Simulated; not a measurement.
# SnO₂: n-type power factor against doping

SnO₂ in the cubic space group Fd3̄m, with a = 8.938 Å, at 600 K. Bands from the unnamed code (r²SCAN, 8 × 8 × 8 k-points) were interpolated to a fine mesh. Transport follows from them with one relaxation time τ for all states and with bands that stay as they are when carriers are added. The cell was relaxed with PBEsol.

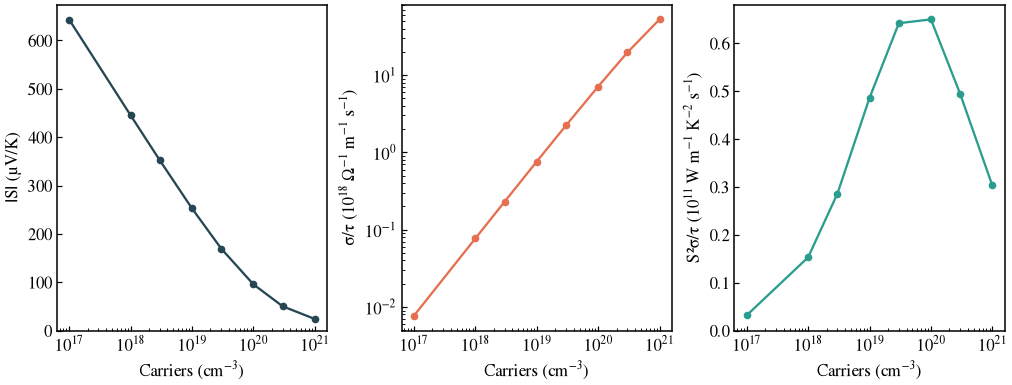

More electrons conduct better but lower |S|; S²σ weighs the two. Of the dopings shown, 10²⁰ cm⁻³ gives the largest S²σ/τ, 6.50 × 10¹⁰ W m⁻¹ K⁻² s⁻¹, with |S| = 96 µV/K. To turn this into a power factor one needs τ, which these bands don't give: with τ = 10 fs it would be 6.5 µW cm⁻¹ K⁻². Dopants may not dissolve in such amounts. Spin–orbit coupling is left out. This is not the usual form of SnO₂, which has the space group P4₂/mnm.

Values given without a source come from calculations.

Measured cost of this study's runs, whether or not they are used above (unnamed code, r2SCAN, SnO2, 12 atoms, k-mesh 6×6×6, cutoff 600 eV), all on 4 threads of Arm Neoverse V2, shared host:

| run | dense mesh | wall time |
| --- | --- | --- |
| SCF | – | 10 s |
| SCF, dense-mesh levels and bands, from a saved state | 8×8×8 | 24 s |
| SCF and states at listed k-points, from a saved state | – | 41 s |

Each time is that of one step. Some steps read the files of earlier runs, which need not all be listed here.
